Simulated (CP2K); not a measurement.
# UPBE/TZV2P-MOLOPT-PBE-GTH (core potential) run of NCO (nco radical)

Aim: the vertical doublet–quartet gap of NCO (nco radical) at UPBE/TZV2P-MOLOPT-PBE-GTH (core potential), from 2 runs. 

The results are computed with CP2K 2026.2.

5 further runs of the same task are left out: 3 that didn't finish, 2 set aside as unsound or not needed.

**What was measured.**

From NIST CCCBDB, for the gas: dipole moment 0.64 D.

The results are compared with them further down.

### 1 The molecule

The species is NCO (3 atoms), meant as a doublet with charge 0. As SMILES, `[N]=C=O`. The coordinates come from a PBE0-D4/def2-TZVP relaxation.

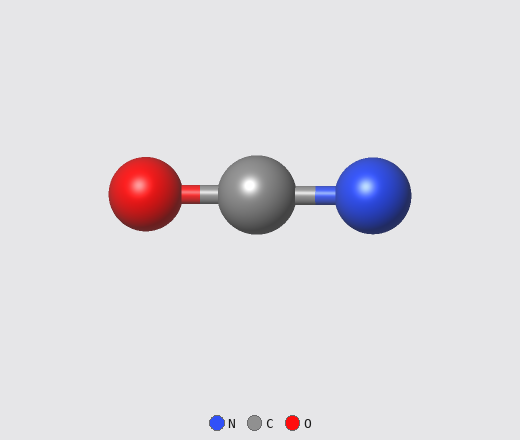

Viewed from a chosen angle; nitrogen blue, carbon grey, oxygen red.

### 2 The energy at UPBE/TZV2P-MOLOPT-PBE-GTH (core potential)

File qs.inp:

```
&GLOBAL
  PROJECT qs
  RUN_TYPE ENERGY
  PRINT_LEVEL MEDIUM
&END GLOBAL
&FORCE_EVAL
  METHOD Quickstep
  &DFT
    BASIS_SET_FILE_NAME BASIS_MOLOPT_UZH
    POTENTIAL_FILE_NAME POTENTIAL_UZH
    CHARGE 0
    MULTIPLICITY 2
    UKS T
    &QS
      METHOD GPW
      EPS_DEFAULT 1.0E-10
    &END QS
    &MGRID
      CUTOFF 400
      REL_CUTOFF 50
      NGRIDS 4
    &END MGRID
    &POISSON
      PERIODIC NONE
      POISSON_SOLVER MULTIPOLE
    &END POISSON
    # self-consistent field
    &SCF
      SCF_GUESS ATOMIC
      EPS_SCF 1.0E-06
      MAX_SCF 40
      &OT ON
        MINIMIZER CG
        PRECONDITIONER FULL_SINGLE_INVERSE
        LINESEARCH 3PNT
      &END OT
      &OUTER_SCF
        EPS_SCF 1.0E-06
        MAX_SCF 10
      &END OUTER_SCF
    &END SCF
    &XC
      &XC_FUNCTIONAL PBE
      &END XC_FUNCTIONAL
    &END XC
    &PRINT
      &MOMENTS
        PERIODIC F
        REFERENCE COM
        MAX_MOMENT 1
      &END MOMENTS
      &MO_CUBES
        NLUMO 3
        NHOMO -1
        WRITE_CUBE F
      &END MO_CUBES
      &HIRSHFELD OFF
      &END HIRSHFELD
    &END PRINT
  &END DFT
  # atoms, cell and kinds
  &SUBSYS
    # vacuum box
    &CELL
      ABC [angstrom] 8.9 7.8 8.2
      PERIODIC NONE
    &END CELL
    &COORD
      N      0.968200     0.423100     0.579200
      C     -0.013800    -0.006000    -0.008300
      O     -0.954400    -0.417100    -0.571000
    &END COORD
    &TOPOLOGY
      &CENTER_COORDINATES
      &END CENTER_COORDINATES
    &END TOPOLOGY
    &KIND N
      BASIS_SET TZV2P-MOLOPT-PBE-GTH-q5
      POTENTIAL GTH-PBE-q5
    &END KIND
    &KIND C
      BASIS_SET TZV2P-MOLOPT-PBE-GTH-q4
      POTENTIAL GTH-PBE-q4
    &END KIND
    &KIND O
      BASIS_SET TZV2P-MOLOPT-PBE-GTH-q6
      POTENTIAL GTH-PBE-q6
    &END KIND
  &END SUBSYS
&END FORCE_EVAL
```

On the command line:

```bash
$ OMP_NUM_THREADS=1 cp2k.psmp -i qs.inp > qs.out 2>&1
```

The program printed:

```text
CP2K| version string:                                       CP2K version 2026.2
[...]
 GLOBAL| Method name                                                        CP2K
[...]
 GLOBAL| Run type                                                         ENERGY
[...]
 DFT| Spin unrestricted (spin-polarized) Kohn-Sham calculation               UKS
 DFT| Multiplicity                                                             2
[...]
 DFT| Charge                                                                   0
[...]
 FUNCTIONAL| PBE:
 QS| Method:                                                                 GPW
[...]
 QS| Density cutoff [a.u.]:                                                200.0
[...]
 QS| Relative density cutoff [a.u.]:                                        25.0
[...]
                             - Atoms:                                          3
[...]
                             - Spherical basis functions:                     87
[...]
 Number of electrons:                                                          8
[...]
     1 OT CG       0.64E-01    1.0     0.11134163       -29.9356464333 -2.99E+01
[...]
    20 OT CG       0.24E+00    1.1     0.00000068       -31.5698938777 -2.22E-10
  *** SCF run converged in    20 steps ***
[...]
  Overlap energy of the core charge distribution:               0.00000276110655
  Self energy of the core charge distribution:                -79.72089578849889
  Core Hamiltonian energy:                                     23.06139646935086
  Hartree energy:                                              32.71640845807275
  Exchange-correlation energy:                                 -7.62680577772358
  Total energy:                                               -31.56989387769231
[...]
                     Mulliken Population Analysis
 #  Atom  Element  Kind  Atomic population (alpha,beta) Net charge  Spin moment
       1     N        1         3.066481     2.348667    -0.415148     0.717814
       2     C        2         1.548775     1.603458     0.847767    -0.054683
       3     O        3         3.384744     3.047875    -0.432619     0.336869
 # Total charge and spin        8.000000     7.000000     0.000000     1.000000
[...]
  Dipole moment [Debye]
    X= -0.6541918E+00 Y= -0.2882424E+00 Z= -0.3939745E+00  Total=      0.8162515
[...]
 HOMO - LUMO gap [eV] :    0.628921
 ENERGY| Total FORCE_EVAL ( QS ) energy [hartree]            -31.569893877692309
[...]
```

Wall time 3.8 min (1 thread of Arm Neoverse V1, shared host); peak memory 0.61 GiB.

### 3 The quartet, same level

File molecule.xyz:

```xyz
3

N      0.968200     0.423100     0.579200
C     -0.013800    -0.006000    -0.008300
O     -0.954400    -0.417100    -0.571000
```

File qs.inp:

```
&global
   project qs
   run_type ENERGY
   print_level MEDIUM
&end global

&force_eval
   method Quickstep
   &dft
      basis_set_file_name BASIS_MOLOPT_UZH
      potential_file_name POTENTIAL_UZH
      charge 0
      multiplicity 4
      lsd T
      # Quickstep
      &qs
         method GPW
         eps_default 1.0E-10
      &end qs
      # plane-wave cutoff in Ry
      &mgrid
         cutoff 400
         rel_cutoff 50
         ngrids 4
      &end mgrid
      # cluster boundary conditions
      &poisson
         periodic NONE
         poisson_solver MULTIPOLE
      &end poisson
      &scf
         scf_guess ATOMIC
         eps_scf 1.0E-06
         max_scf 30
         &ot ON
            minimizer DIIS
            preconditioner FULL_ALL
         &end ot
         &outer_scf
            eps_scf 1.0E-06
            max_scf 10
         &end outer_scf
      &end scf
      # exchange and correlation
      &xc
         &xc_functional PBE
         &end xc_functional
      &end xc
      # extra output
      &print
         &moments
            periodic F
            reference COM
            max_moment 1
         &end moments
         &mo_cubes
            nlumo 5
            nhomo -1
            write_cube F
         &end mo_cubes
         &hirshfeld OFF
         &end hirshfeld
      &end print
   &end dft
   &subsys
      &cell
         abc [angstrom] 8.9 7.8 8.2
         periodic NONE
      &end cell
      &topology
         coord_file_name molecule.xyz
         coord_file_format XYZ
         &center_coordinates
         &end center_coordinates
      &end topology
      &kind N
         basis_set TZV2P-MOLOPT-PBE-GTH-q5
         potential GTH-PBE-q5
      &end kind
      &kind C
         basis_set TZV2P-MOLOPT-PBE-GTH-q4
         potential GTH-PBE-q4
      &end kind
      &kind O
         basis_set TZV2P-MOLOPT-PBE-GTH-q6
         potential GTH-PBE-q6
      &end kind
   &end subsys
&end force_eval
```

On the command line:

```bash
$ OMP_NUM_THREADS=1 cp2k.psmp qs.inp > qs.out
```

The program printed, cut to the lines that bear on the results:

```text
CP2K| version string:                                       CP2K version 2026.2
[...]
 GLOBAL| Method name                                                        CP2K
[...]
 GLOBAL| Run type                                                         ENERGY
[...]
 DFT| Spin unrestricted (spin-polarized) Kohn-Sham calculation               UKS
 DFT| Multiplicity                                                             4
[...]
 DFT| Charge                                                                   0
[...]
 FUNCTIONAL| PBE:
 QS| Method:                                                                 GPW
[...]
 QS| Density cutoff [a.u.]:                                                200.0
[...]
 QS| Relative density cutoff [a.u.]:                                        25.0
[...]
                             - Atoms:                                          3
[...]
                             - Spherical basis functions:                     87
[...]
 Number of electrons:                                                          9
[...]
     1 OT DIIS     0.15E+00    1.0     0.08523301       -30.1112005257 -3.01E+01
[...]
    28 OT DIIS     0.15E+00    1.1     0.00000097       -31.3333536296 -6.97E-10
  *** SCF run converged in    28 steps ***
[...]
  Overlap energy of the core charge distribution:               0.00000276110655
  Self energy of the core charge distribution:                -79.72089578849889
  Core Hamiltonian energy:                                     23.52683239947583
  Hartree energy:                                              32.55325035477768
  Exchange-correlation energy:                                 -7.69254335646998
  Total energy:                                               -31.33335362960881
[...]
                     Mulliken Population Analysis
 #  Atom  Element  Kind  Atomic population (alpha,beta) Net charge  Spin moment
       1     N        1         3.476844     1.829190    -0.306034     1.647654
       2     C        2         1.948376     1.340292     0.711332     0.608085
       3     O        3         3.574779     2.830518    -0.405298     0.744261
 # Total charge and spin        9.000000     6.000000     0.000000     3.000000
[...]
  Dipole moment [Debye]
    X= -0.1972795E+00 Y= -0.8683642E-01 Z= -0.1185585E+00  Total=      0.2459997
[...]
 HOMO - LUMO gap [eV] :    2.917222
 ENERGY| Total FORCE_EVAL ( QS ) energy [hartree]            -31.333353629608812
[...]
```

It took 34 s on 1 thread of Arm Neoverse V1, shared host; peak memory 0.61 GiB.

### 4 Summary of results

At UPBE/TZV2P-MOLOPT-PBE-GTH (core potential):

```
                                        quantity         value
                           doublet: total energy  -31.56989 Eh
                          doublet: dipole moment        0.82 D
     doublet: HOMO energy (highest over α and β)      -7.62 eV
      doublet: LUMO energy (lowest over α and β)      -6.99 eV
                                   doublet: ⟨S²⟩         0.758
                           quartet: total energy  -31.33335 Eh
                          quartet: dipole moment        0.25 D
     quartet: HOMO energy (highest over α and β)      -1.01 eV
                                   quartet: ⟨S²⟩         3.763
vertical energy of the quartet above the doublet      6.437 eV
```

**Reading.** At this shape the quartet lies 6.44 eV (148 kcal/mol) above the doublet. Experiment gives 0.64 D for the dipole moment (NIST CCCBDB), so the computed value is 0.18 D (28 %) too high.
